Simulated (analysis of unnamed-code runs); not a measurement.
# A hopping polaron: hole on Br in CdBr₂

In CdBr₂ (R3̄m) one electron was removed, and the hole traps itself on a Br atom with the lattice distorted round it. The picture follows the energy (PBEsol+U, 54 atoms) while all atoms move in a straight line from the structure with the hole on one atom to that with it on another, 4.5 Å away, keeping the lowest state found at each point.

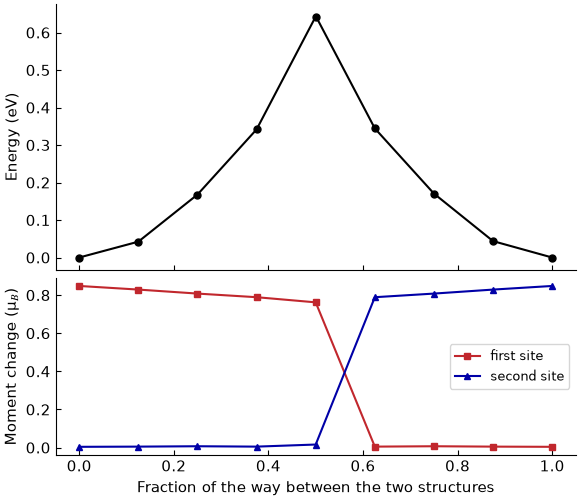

The energy rises to about 0.64 eV, where the state with the hole on the first atom crosses that with it on the second, 0.50 of the way along, and both ends are alike. At the start the hole sits on the first Br atom, whose moment differs from that in the host by 0.85 μB; at the end it sits on the second. The straight line between the structures isn't the lowest path, and only a few of its points were run, so this is a rough figure for the barrier. Both the trapping and the barrier depend on the U that was chosen. A hole shared by two neighbouring anions wasn't compared. The host's structure is taken as given; whether CdBr₂ has it at room conditions isn't tested.

Values given without a source come from calculations.

Measured cost of this study's runs, whether or not they are used above (CdBr2, 54 atoms, k-mesh 1×1×1, cutoff 420 eV), all on 4 threads of Arm Neoverse V2, shared host:

| run | level | charge | runs | wall time |
| --- | --- | --- | --- | --- |
| relaxation of atoms | PBEsol+U | 0 | 1 | 72 s |
| relaxation of atoms | PBEsol+U, spin-polarised | +1 | 2 | 7.2 to 8.1 min each |
| SCF, from a saved state | PBEsol+U, spin-polarised | +1 | 10 | 88 s to 19 min each |
| SCF | PBEsol+U, spin-polarised | +1 | 1 | 2.1 min |

Each time is that of one step. Some steps read the files of earlier runs, which need not all be listed here.
